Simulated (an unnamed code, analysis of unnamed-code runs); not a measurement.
**The substitutional impurity Ag_Sr in SrO (Fm-3m) at charge −1**

One charge state (−1) of a substitutional impurity in SrO (Fm-3m), run in a cell of 64 host atoms with 1 Sr taken out and 1 Ag put in.

Main program and level: unnamed code; plane-wave PAW DFT, PBE; relaxation and single points of a defect supercell at fixed charge in a uniform background.

### Step 1. Set-up

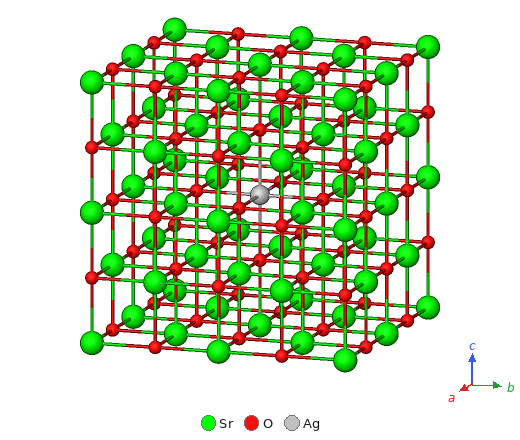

The starting structure, seen slightly off an axis (strontium green, oxygen red, silver light grey). Some periodic images of atoms are drawn too.

The cell holds 64 atoms: 31 Sr, 32 O and 1 Ag. Cell: a = 10.389 Å, b = 10.389 Å, c = 10.389 Å, α = 90.0°, β = 90.0°, γ = 90.0°. It derives from SrO (space group Fm-3m). Nearest the centre at fractional (0.500, 0.500, 0.500): Ag57 at 0.00 Å, O31 at 2.60 Å, O61 at 2.60 Å, O53 at 2.60 Å, O63 at 2.60 Å, O62 at 2.60 Å, O46 at 2.60 Å, Sr12 at 3.67 Å. The cell carries charge −1.

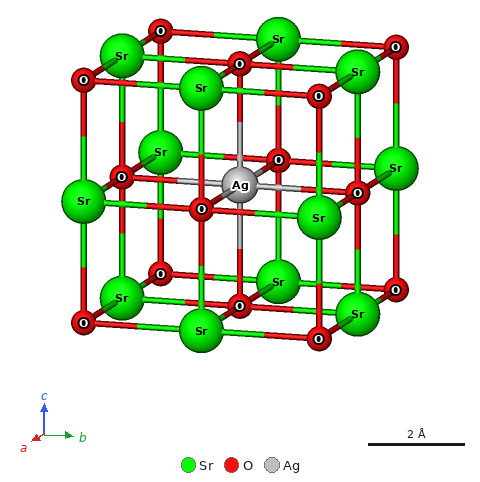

The atoms within 5 Å of the centre.

Known beforehand: the electronic dielectric constant, 3.79, and the static one, 20.96, from a response run on this crystal (DFPT, PBE) at that run's own cell.

The cell's shortest repeat is 10.4 Å.

### Step 2. Relaxation, PBE

Each atom starts 0.05 Å or so off its site in a random direction: a symmetric start keeps its symmetry, and would miss off-centre moves and Jahn–Teller distortions. Forces are taken at the zone centre alone. The cell holds 1 electron more than the neutral one, with a uniform background that keeps it neutral on the whole.

The input, qm1.relax_smeared/input.yaml:

```yaml
crystal:
  lattice:
    - [10.38943967, 0.0, 0.0]
    - [0.0, 10.38943967, 0.0]
    - [0.0, 0.0, 10.38943967]
  atoms:
    - { symbol: Sr, position: [0.0, 0.0, 0.0] }
    - { symbol: Sr, position: [0.0, 0.25, 0.25] }
    - { symbol: Sr, position: [0.25, 0.0, 0.25] }
    - { symbol: Sr, position: [0.25, 0.25, 0.0] }
    - { symbol: O, position: [0.0, 0.0, 0.25] }
    - { symbol: O, position: [0.0, 0.25, 0.0] }
    - { symbol: O, position: [0.25, 0.0, 0.0] }
    - { symbol: O, position: [0.25, 0.25, 0.25] }
    - { symbol: Sr, position: [0.0, 0.0, 0.5] }
    - { symbol: Sr, position: [0.0, 0.25, 0.75] }
    - { symbol: Sr, position: [0.25, 0.0, 0.75] }
    - { symbol: Sr, position: [0.25, 0.25, 0.5] }
    - { symbol: O, position: [0.0, 0.0, 0.75] }
    - { symbol: O, position: [0.0, 0.25, 0.5] }
    - { symbol: O, position: [0.25, 0.0, 0.5] }
    - { symbol: O, position: [0.25, 0.25, 0.75] }
    - { symbol: Sr, position: [0.0, 0.5, 0.0] }
    - { symbol: Sr, position: [0.0, 0.75, 0.25] }
    - { symbol: Sr, position: [0.25, 0.5, 0.25] }
    - { symbol: Sr, position: [0.25, 0.75, 0.0] }
    - { symbol: O, position: [0.0, 0.5, 0.25] }
    - { symbol: O, position: [0.0, 0.75, 0.0] }
    - { symbol: O, position: [0.25, 0.5, 0.0] }
    - { symbol: O, position: [0.25, 0.75, 0.25] }
    - { symbol: Sr, position: [0.0, 0.5, 0.5] }
    - { symbol: Sr, position: [0.0, 0.75, 0.75] }
    - { symbol: Sr, position: [0.25, 0.5, 0.75] }
    - { symbol: Sr, position: [0.25, 0.75, 0.5] }
    - { symbol: O, position: [0.0, 0.5, 0.75] }
    - { symbol: O, position: [0.0, 0.75, 0.5] }
    - { symbol: O, position: [0.25, 0.5, 0.5] }
    - { symbol: O, position: [0.25, 0.75, 0.75] }
    - { symbol: Sr, position: [0.5, 0.0, 0.0] }
    - { symbol: Sr, position: [0.5, 0.25, 0.25] }
    - { symbol: Sr, position: [0.75, 0.0, 0.25] }
    - { symbol: Sr, position: [0.75, 0.25, 0.0] }
    - { symbol: O, position: [0.5, 0.0, 0.25] }
    - { symbol: O, position: [0.5, 0.25, 0.0] }
    - { symbol: O, position: [0.75, 0.0, 0.0] }
    - { symbol: O, position: [0.75, 0.25, 0.25] }
    - { symbol: Sr, position: [0.5, 0.0, 0.5] }
    - { symbol: Sr, position: [0.5, 0.25, 0.75] }
    - { symbol: Sr, position: [0.75, 0.0, 0.75] }
    - { symbol: Sr, position: [0.75, 0.25, 0.5] }
    - { symbol: O, position: [0.5, 0.0, 0.75] }
    - { symbol: O, position: [0.5, 0.25, 0.5] }
    - { symbol: O, position: [0.75, 0.0, 0.5] }
    - { symbol: O, position: [0.75, 0.25, 0.75] }
    - { symbol: Sr, position: [0.5, 0.5, 0.0] }
    - { symbol: Sr, position: [0.5, 0.75, 0.25] }
    - { symbol: Sr, position: [0.75, 0.5, 0.25] }
    - { symbol: Sr, position: [0.75, 0.75, 0.0] }
    - { symbol: O, position: [0.5, 0.5, 0.25] }
    - { symbol: O, position: [0.5, 0.75, 0.0] }
    - { symbol: O, position: [0.75, 0.5, 0.0] }
    - { symbol: O, position: [0.75, 0.75, 0.25] }
    - { symbol: Ag, position: [0.5, 0.5, 0.5] }
    - { symbol: Sr, position: [0.5, 0.75, 0.75] }
    - { symbol: Sr, position: [0.75, 0.5, 0.75] }
    - { symbol: Sr, position: [0.75, 0.75, 0.5] }
    - { symbol: O, position: [0.5, 0.5, 0.75] }
    - { symbol: O, position: [0.5, 0.75, 0.5] }
    - { symbol: O, position: [0.75, 0.5, 0.5] }
    - { symbol: O, position: [0.75, 0.75, 0.75] }
  host:
    repeats: [2, 2, 2]
    atoms:
      - { symbol: Sr, position: [0.0, 0.0, 0.0] }
      - { symbol: Sr, position: [0.0, 0.5, 0.5] }
      # ... 6 more atoms of the perfect host
total_charge: -1
basis:
  ecutwfc: 420
  xc_grid: 2
hamiltonian:
  xc: pbe
kpoints:
  mp_grid: { grid: [1, 1, 1] }
scf:
  occupations: { method: fermi_dirac, width: 0.01 }
  max_iter: 60
output:
  forces: true
  charged_corrections:
    epsilon: 3.79
    static_epsilon: 20.96
    defect_position: [0.5, 0.5, 0.5]
relax:
  f_tol: 0.01
  max_steps: 80
  random_displacement: { amplitude: 0.05, seed: 148 }
checkpoint:
  write: "../qm1.relax_smeared.run"
  compress: false
  write_wavefunctions: true
  write_every: 100000
```

Run with:

```console
> dft run input.yaml --threads 4 --pin off --max-ram 14131MiB --backend cpu --events-out ev --progress --plain --runs-dir out
```

Numbers of over 12 decimals in the logs are rounded to 6 here.

The log of the run:

```text
[... repeated set-up lines and file paths are left out, and long positions are rounded to six places ...]
Engine: dft, aarch64-unknown-linux-gnu
Pseudopotentials: kind: paw
Pseudopotential: Sr, paw, valence charge 10, recommended cutoff 420 eV (normal), Sr.paw
Pseudopotential: O, paw, valence charge 6, recommended cutoff 420 eV (normal), O.paw
Pseudopotential: Ag, paw, valence charge 19, recommended cutoff 420 eV (normal), Ag.paw
Functional definition: PBE
  parameter kappa = 0.804
  parameter beta = 0.066725
  exchange = pbe_x(kappa = kappa, mu = beta*pi^2/3)
  correlation = pbe_c(beta = beta)
Crystal: 64 atoms, lattice volume = 1121.441 Å³
Basis set: ecut = 420 eV, 21975 PW (Γ), exchange–correlation on 144×144×144 points (8 copies of the dense FFT grid, shifted against one another)
Bands: 325, of which v1, the nominal top of the filled ones, is band 261 counted from 1 (260 counted from 0)
Symmetry: 1 space group operations
k-points: 1
Non-local potential: Sr, projectors of the file, l = 0: 3, l = 1: 2, l = 2: 2
Non-local potential: O, projectors of the file, l = 0: 2, l = 1: 2, l = 2: 1
Non-local potential: Ag, projectors of the file, l = 0: 3, l = 1: 2, l = 2: 2, l = 3: 1
PAW form: soft (Blöchl's): semilocal exchange-correlation on the pseudo side does not see the compensation charge
PAW one-centre angular grid: Sr, 110 points (default); XC on 64 Gauss nodes
PAW one-centre angular grid: O, 110 points (default); XC on 64 Gauss nodes
PAW one-centre angular grid: Ag, 590 points (default); XC on 64 Gauss nodes
Initial density: superposition of atomic densities (neutral atoms scaled as one to the charged cell's electrons: chi_scale 0, normalization atom), corrected by the library's trained network
Initial wavefunctions: pseudopotential atomic-orbital guess
Functional: x = pbe(κ = 0.804, μ = 0.219515), c = pbe(β = 0.066725)
SCF iter   1: F=—  HF=-135696.545620 eV  |F-HF|=—  |Δ(HF+E_count)|=         —  Δρ=2.63e-3  dr2=1.15e-1  ethr=1.77e-3  ⟨swp⟩=8.0  Hψ=1563  notcnv=0  defer=27
preconditioner: auto → Resta (q_TF=auto, 2.402 Å⁻¹)  ε∞=3.7  [insulator: Δε(μ)=2.335 eV  Ē_g=14.362 eV  σ=0.010 eV  W_gap=1.00  n_scr=250 (ndim 8)  ℏωp=23.6 eV  f_vac=0.000  D(μ)=0.00/eV (n_scr^D=0)  ε∞_Penn≈3.7]
SCF iter   2: F=—  HF=-135696.582058 eV  |F-HF|=—  |Δ(HF+E_count)|=   3.64e-2  Δρ=1.22e-3  dr2=2.90e-2  ethr=2.21e-5  ⟨swp⟩=3.0  Hψ=642  notcnv=0  defer=60
SCF iter   3: F=—  HF=-135696.576203 eV  |F-HF|=—  |Δ(HF+E_count)|=   5.86e-3  Δρ=4.57e-4  dr2=5.62e-3  ethr=5.56e-6  ⟨swp⟩=2.0  Hψ=530  notcnv=0  defer=60
SCF iter   4: F=—  HF=-135696.575150 eV  |F-HF|=—  |Δ(HF+E_count)|=   1.05e-3  Δρ=1.72e-4  dr2=6.11e-4  ethr=1.08e-6  ⟨swp⟩=2.0  Hψ=530  notcnv=0  defer=60
SCF iter   5: F=—  HF=-135696.570567 eV  |F-HF|=—  |Δ(HF+E_count)|=   4.58e-3  Δρ=7.88e-5  dr2=4.74e-5  ethr=1.17e-7  ⟨swp⟩=2.0  Hψ=510  notcnv=0  defer=60
SCF iter   6: F=—  HF=-135696.570567 eV  |F-HF|=—  |Δ(HF+E_count)|=   3.50e-8  Δρ=2.58e-5  dr2=7.02e-6  ethr=9.07e-9  ⟨swp⟩=2.0  Hψ=585  notcnv=0  defer=60
SCF iter   7: F=-135696.570567 eV  HF=-135696.570568 eV  |F-HF|=5.88e-7  |Δ(HF+E_count)|=   1.47e-6  Δρ=1.00e-5  dr2=9.44e-7  ethr=4.79e-10  ⟨swp⟩=4.0  Hψ=1038  notcnv=0
SCF 1 converged in 7 iterations: F = -135696.570567 eV  dr2 = 9.44e-7
  greatest PAW one-centre occupation: 1.000 electrons in one spin orbital (limit 2), on the Ag atom at site 56 (counted from 0), in its partial waves of l = 0
relax step   1: F+E_penalty+E_count = -135696.57056738 eV  Δ(F+E_penalty+E_count) = +0.000e0 eV  max|allowed force component| = 1.163e0 eV/Å  Δτ_max = 0.0000 Å  (7 SCF iters, dr2 threshold 2.50e-6 eV, accepted)
[... the SCF cycles and remarks between the steps are left out from here to the last step ...]
relax step   2: F+E_penalty+E_count = -135697.00428622 eV  Δ(F+E_penalty+E_count) = -4.337e-1 eV  max|allowed force component| = 1.067e0 eV/Å  Δτ_max = 0.1949 Å  (6 SCF iters, dr2 threshold 8.45e-5 eV, accepted)
relax step   3: F+E_penalty+E_count = -135697.71991804 eV  Δ(F+E_penalty+E_count) = -7.156e-1 eV  max|allowed force component| = 1.114e-1 eV/Å  Δτ_max = 0.1386 Å  (6 SCF iters, dr2 threshold 7.11e-5 eV, accepted)
relax step   4: F+E_penalty+E_count = -135697.73837537 eV  Δ(F+E_penalty+E_count) = -1.846e-2 eV  max|allowed force component| = 4.120e-2 eV/Å  Δτ_max = 0.1003 Å  (6 SCF iters, dr2 threshold 7.76e-7 eV, accepted)
relax step   5: F+E_penalty+E_count = -135697.74019278 eV  Δ(F+E_penalty+E_count) = -1.817e-3 eV  max|allowed force component| = 2.321e-3 eV/Å  Δτ_max = 0.0272 Å  (6 SCF iters, dr2 threshold 1.06e-7 eV, accepted)
iter 1 solved again at ethr=1.34e-10 eV; its pass at ethr=3.10e-3 eV (dr2=6.98e-7 eV) is discarded
SCF iter   1: F=—  HF=-135697.749433 eV  |F-HF|=—  |Δ(HF+E_count)|=         —  Δρ=1.38e-5  dr2=7.43e-7  ethr=1.34e-10  ⟨swp⟩=2.0  Hψ=1129  notcnv=0  defer=60
SCF iter   2: F=—  HF=-135697.740192 eV  |F-HF|=—  |Δ(HF+E_count)|=   9.24e-3  Δρ=6.76e-6  dr2=2.33e-7  ethr=1.34e-10  ⟨swp⟩=3.0  Hψ=752  notcnv=0  defer=60
iter 3 did not close the SCF: its close was put off for the readings that it lacked (scf_convergence_deferred on its scf_iter line)
SCF iter   3: F=-135697.740193 eV  HF=-135697.740193 eV  |F-HF|=1.36e-7  |Δ(HF+E_count)|=   1.67e-7  Δρ=4.52e-6  dr2=9.92e-8  ethr=4.46e-11  ⟨swp⟩=2.0  Hψ=319  notcnv=0  defer=60
iter 4 did not close the SCF: its close was put off for the readings that it lacked (scf_convergence_deferred on its scf_iter line)
SCF iter   4: F=-135697.740193 eV  HF=-135697.740193 eV  |F-HF|=2.99e-8  |Δ(HF+E_count)|=   1.35e-7  Δρ=2.06e-6  dr2=2.14e-8  ethr=1.90e-11  ⟨swp⟩=2.0  Hψ=363  notcnv=0  defer=60
iter 5 did not close the SCF: its close was put off for the readings that it lacked (scf_convergence_deferred on its scf_iter line)
SCF iter   5: F=-135697.740193 eV  HF=-135697.740193 eV  |F-HF|=3.46e-9  |Δ(HF+E_count)|=   3.26e-8  Δρ=7.32e-7  dr2=3.06e-9  ethr=4.11e-12  ⟨swp⟩=3.0  Hψ=626  notcnv=0  defer=60
SCF iter   6: F=-135697.740193 eV  HF=-135697.740193 eV  |F-HF|=2.91e-11  |Δ(HF+E_count)|=   4.54e-9  Δρ=8.36e-8  dr2=5.13e-11  ethr=1.00e-12  ⟨swp⟩=1.0  Hψ=820  notcnv=0
SCF 6 converged in 6 iterations: F = -135697.740193 eV  dr2 = 5.13e-11
relax step   6: F+E_penalty+E_count = -135697.74019282 eV  Δ(F+E_penalty+E_count) = -4.118e-8 eV  max|allowed force component| = 2.324e-3 eV/Å  Δτ_max = 0.0000 Å  (6 SCF iters, accepted)
NSCF: frozen V_eff on 1 k-points
the band table was solved once a step of the walk had ended and its energy, with any forces and stress, was formed, with the checks that follow a solve (1469 applications of the Hamiltonian). They found nothing against the state; [...]
SCF converged after 6 iterations
Free energy (F): -135697.740193 eV
Harris-Foulkes:  -135697.740193 eV  (|F-HF|=2.91e-11)
Internal energy: -135697.740193 eV  (E = F + TS)
E sigma→0 (E₀):  -135697.740193 eV
Fermi energy:    9.172600 eV
--- Per-component energies (eV) ---
  E_band       = -2335.007480
  E_kinetic    = 13811.882988
  E_local      = -31153.511434  (includes V_loc(G=0)·N_el)
  E_nonlocal   = 7887.813074
  E_hartree    = 9142.822620
  E_xc         = -7989.149357
  E_vxc        = -8361.996964  (∫ρ·V_xc dr)
  E_paw        = -92485.464713  (= ΣΔE_a)
  E_vpaw       = -2804.916485  (= ΣTr[D̂ρ^β])
  E_aug_tail   = 0.076606  (compensation charges beyond the density's cutoff)
  E_ewald      = -34912.209977
  E_smearing   = -0.000000  (= −TS)
  E_closure    = -0.000000  (closes the sum)
  E_deformation_potential = -18.051426  (in the stress; not in F)
  Σ components = -135697.740193   (vs F -135697.740193, Δ=0.00e0)
--- Forces (eV/Å), atoms counted from 1 ---
  atom   1  Sr    -0.00007203     0.00040706     0.00078356
  atom   2  Sr    -0.00028012     0.00015376     0.00131165
  [... 9 atoms left out ...]
  atom  12  Sr     0.00073892     0.00030790     0.00024930
  [... 18 atoms left out ...]
  atom  31  O      0.00107304     0.00029446     0.00009309
  [... 2 atoms left out ...]
  atom  34  Sr     0.00104533    -0.00016402     0.00001908
  [... 7 atoms left out ...]
  atom  42  Sr     0.00064764    -0.00101197     0.00027749
  [... 3 atoms left out ...]
  atom  46  O      0.00028182     0.00045829     0.00024800
  [... 6 atoms left out ...]
  atom  53  O     -0.00068402    -0.00084008     0.00067385
  [... 3 atoms left out ...]
  atom  57  Ag    -0.00062617    -0.00211802     0.00176901
  [... 3 atoms left out ...]
  atom  61  O      0.00047998     0.00044033    -0.00110831
  atom  62  O      0.00065162     0.00016431    -0.00068596
  atom  63  O     -0.00069464    -0.00101591     0.00076257
  [... 1 atom left out ...]
  max |Σ_I F_I| component: 2.08e-5 eV/Å
--- Charged-cell corrections in eV (Makov–Payne, q = -1.000 e, ε = 20.960) ---
  F (periodic)     = -135697.740193  (uncorrected; the corrections below are reported, never added to it)
  E_corr1          = +0.093809  (monopole, q²α_M/2εL)
  F Makov-Payne    = -135697.646384  (F + E_corr1; no measured alignment; for a localised charge, not one spread in a band: unchecked)
  no potential alignment in this run, which stands beside a crystal: run the host's input off dft write-host-input, and read the two finished runs by dft place-levels (neither reads a slab, a wire or a sheet, whose cell leaves a vacuum)
--- Band table (eV) ---
  k-point 0: bands = ["-81.6569", "-45.1792", "-45.1792", "-45.1791", [... 317 left out ...] "15.2691", "15.2693", "15.4890", "15.4893"]
--- Relaxed structure (6 steps of the walk, 6 accepted, 0 SCFs on fresh bases) ---
  F+E_penalty+E_count = -135697.74019282 eV   max|allowed force component| = 2.324e-3 eV/Å
  atoms:
    - { symbol: Sr, position: [-0.000112, 0.000153, 0.000222] }
    - { symbol: Sr, position: [-0.000114, 0.251286, 0.251354] }
    [... 9 atoms left out ...]
    - { symbol: Sr, position: [0.254365, 0.254647, 0.500243] }
    [... 18 atoms left out ...]
    - { symbol: O, position: [0.238437, 0.500153, 0.500251] }
    [... 2 atoms left out ...]
    - { symbol: Sr, position: [0.499843, 0.254621, 0.254770] }
    [... 7 atoms left out ...]
    - { symbol: Sr, position: [0.499847, 0.254723, 0.745712] }
    [... 3 atoms left out ...]
    - { symbol: O, position: [0.499868, 0.238636, 0.500242] }
    [... 6 atoms left out ...]
    - { symbol: O, position: [0.499894, 0.500188, 0.238997] }
    [... 3 atoms left out ...]
    - { symbol: Ag, position: [0.499957, 0.500705, 0.499668] }
    [... 3 atoms left out ...]
    - { symbol: O, position: [0.499867, 0.500153, 0.761835] }
    - { symbol: O, position: [0.499861, 0.761405, 0.500267] }
    - { symbol: O, position: [0.761255, 0.500186, 0.500238] }
    [... 1 atom left out ...]
```

Elapsed: 40 s, on 4 threads of Arm Neoverse V2, shared host; peak memory 1.4 GiB; 2.5 min of CPU time.

Step by step:

| step | energy less that of the first step (eV) | largest force component (eV/Å) |
| --- | --- | --- |
| 1 | 0.0000 | 1.1627 |
| 2 | -0.4337 | 1.0665 |
| 3 | -1.1494 | 0.1114 |
| 4 | -1.1678 | 0.0412 |
| 5 | -1.1696 | 0.0023 |
| 6 | -1.1696 | 0.0023 |

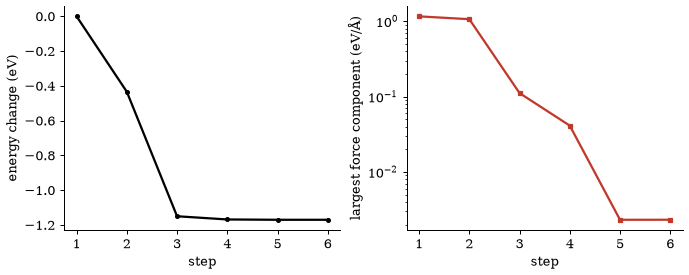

Energy and largest force along the relaxation.

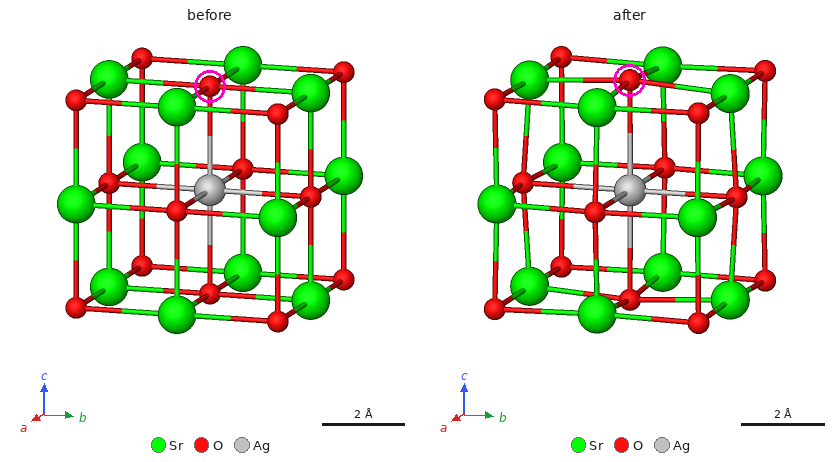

Before and after: the atoms that start within 5 Å of the centre. O61, which moves most, is ringed if it is among them.

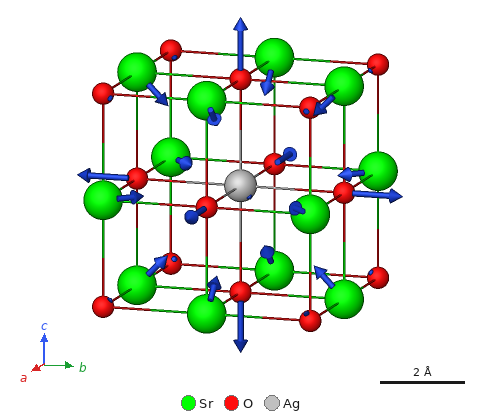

Displacements in the relaxation from the typed sites near the centre, exaggerated, the mean shift taken out; the longest in the cell stands for 0.12 Å.

The atoms that moved most (Å, from the sites as typed, ahead of the random displacement, the mean shift of all atoms taken out):

| atom | dx | dy | dz | length |
| --- | --- | --- | --- | --- |
| O61 | 0.000 | 0.000 | 0.120 | 0.120 |
| O46 | 0.000 | -0.120 | 0.000 | 0.120 |
| O31 | -0.119 | 0.000 | 0.000 | 0.119 |
| O63 | 0.118 | 0.000 | 0.000 | 0.118 |
| O53 | 0.000 | 0.000 | -0.117 | 0.117 |
| O62 | 0.000 | 0.117 | 0.000 | 0.117 |
| Sr42 | 0.000 | 0.047 | -0.047 | 0.067 |
| Sr27 | 0.047 | 0.000 | -0.047 | 0.067 |

The largest force component ends at 0.0023 eV/Å, within the tolerance of 0.01 eV/Å. The energy fell by 1.17 eV, counted from the randomly displaced start.

Neighbours of Ag57 at the end:

| atom | distance (Å) |
| --- | --- |
| O53 | 2.708 |
| O62 | 2.709 |
| O63 | 2.715 |
| O31 | 2.717 |
| O46 | 2.723 |
| O61 | 2.724 |
| Sr50 | 3.600 |
| Sr51 | 3.603 |
| Sr60 | 3.603 |
| Sr19 | 3.604 |
| Sr28 | 3.605 |
| Sr34 | 3.607 |
| Sr58 | 3.607 |
| Sr59 | 3.610 |
| Sr44 | 3.610 |
| Sr27 | 3.611 |

(Part 1 of 2 ends here.)

[Logs are printed without paths, hosts, clocks, repeated set-up lines and the standing remarks that a program may print on its own settings, such as how far it seeks lower states.]

[Hosts, paths, dates, database ids (printed as entryN), source tags and the programs' standing remarks are cut or masked in the printed files.]

[A defect's name tells the site on which it was built; relaxed atoms can leave that site.]

[For some hosts the program warned that the k-mesh of the response run may be too coarse for force constants and the static dielectric constant; such warnings are not shown here.]
